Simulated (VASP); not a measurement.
# Bands of CdTe along high-symmetry lines by LDA, PBE and r²SCAN

CdTe in the cubic space group F4̄3m; a = 6.280 Å. The same cell and path were run with LDA, PBE and r²SCAN in VASP. Each set has its zero at its own valence-band top.

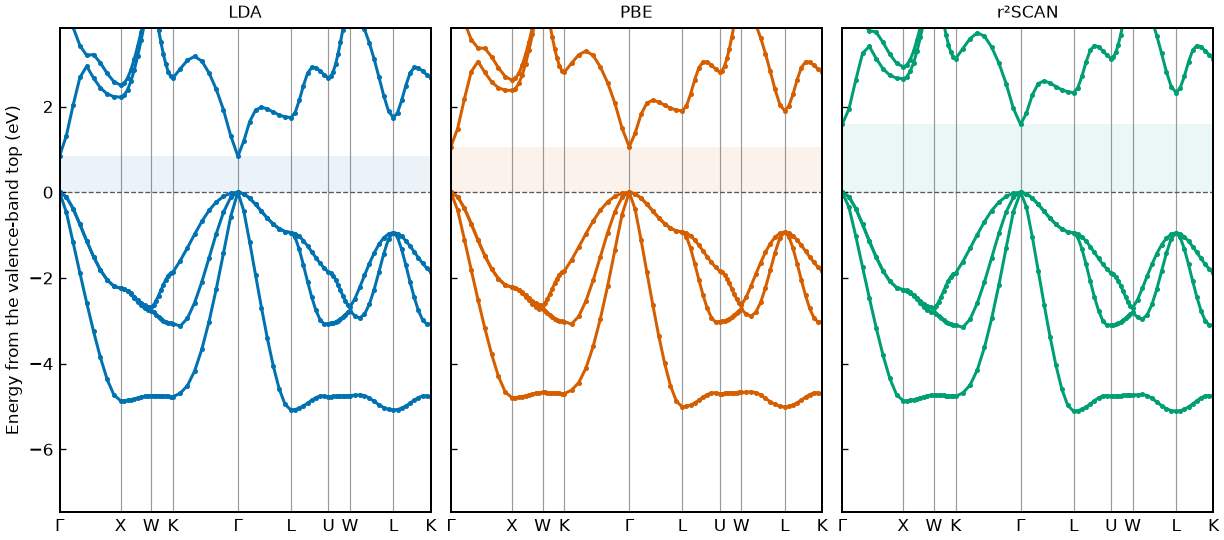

| functional | gap on the path (eV) | smallest vertical gap (eV) | valence top | conduction bottom |
| --- | --- | --- | --- | --- |
| LDA | 0.84 | 0.84 | Γ | Γ |
| PBE | 1.06 | 1.06 | Γ | Γ |
| r²SCAN | 1.58 | 1.58 | Γ | Γ |

r²SCAN gives the widest gap on this path, 1.58 eV, and LDA the narrowest, 0.84 eV: 0.74 eV apart. Both band edges stay at the same points. No spin–orbit coupling is included, which for Te changes the bands noticeably.

Values given without a source come from calculations.

Run times and hardware (VASP, SCF and bands, CdTe, 2 atoms, k-mesh 6×6×6, cutoff 350 eV), all on 4 MPI ranks of Intel Xeon 6975P-C (Granite Rapids), shared host:

| level | wall time |
| --- | --- |
| LDA | 7.4 s |
| PBE | 8.4 s |
| r2SCAN | 30 s |
